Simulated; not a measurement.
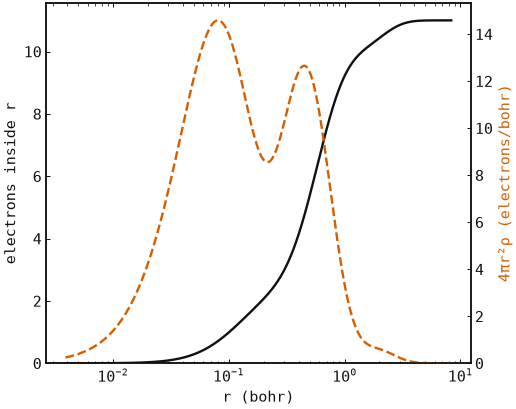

Al²⁺ (Z = 13, 11 electrons) in the configuration [Ne] 3s1 (high spin). Computed with the in-house radial solver: scalar-relativistic Kohn-Sham, BLYP, spin-polarised, spherical densities, finite nucleus.

The plot shows the number of electrons inside radius r (solid) and the radial density 4πr²ρ (dashed).

### Read the plot.

The count levels off at 11 electrons. Half of them lie within 0.509 bohr, 90 % within 1.33 bohr and 99 % within 3.18 bohr. The radial density has a minimum at 0.216 bohr, where the count stands at 2.2; this parts the shells that the density resolves.

Run time: the run behind this took 0.23 s of wall time on one thread (processor not recorded).
